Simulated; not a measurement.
# Atomic motion in the optical modes of SbAs

SbAs, trigonal, space group R3m (No. 160), with a = 4.031 Å and c = 10.434 Å. Drawn are two of the zone-centre modes. The arrows give direction and relative size of each atom's displacement. Modes computed with LDA by linear response, at the computed lattice constants.

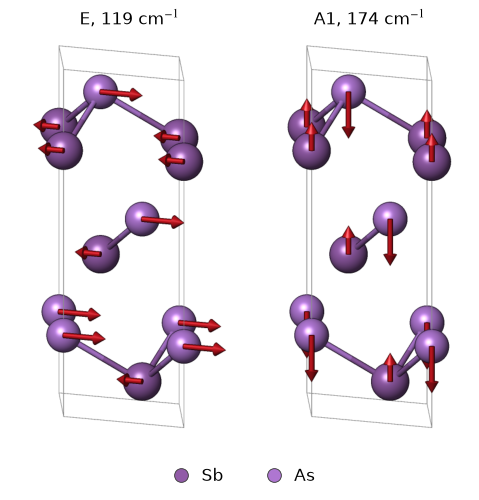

The E mode at 119 cm⁻¹ is twofold, so the motion can also point elsewhere; in it the As and Sb atoms move against each other, As 1.6 times as far as Sb, the inverse of their mass ratio. The A1 mode at 174 cm⁻¹: the As and Sb atoms move against each other, As 1.6 times as far as Sb, the inverse of their mass ratio.

Measured cost: 53 s on 8 threads of Arm Neoverse V2, shared host (DFPT phonons, LDA, SbAs, 2 atoms, k-mesh 15×15×15, cutoff 420 eV).
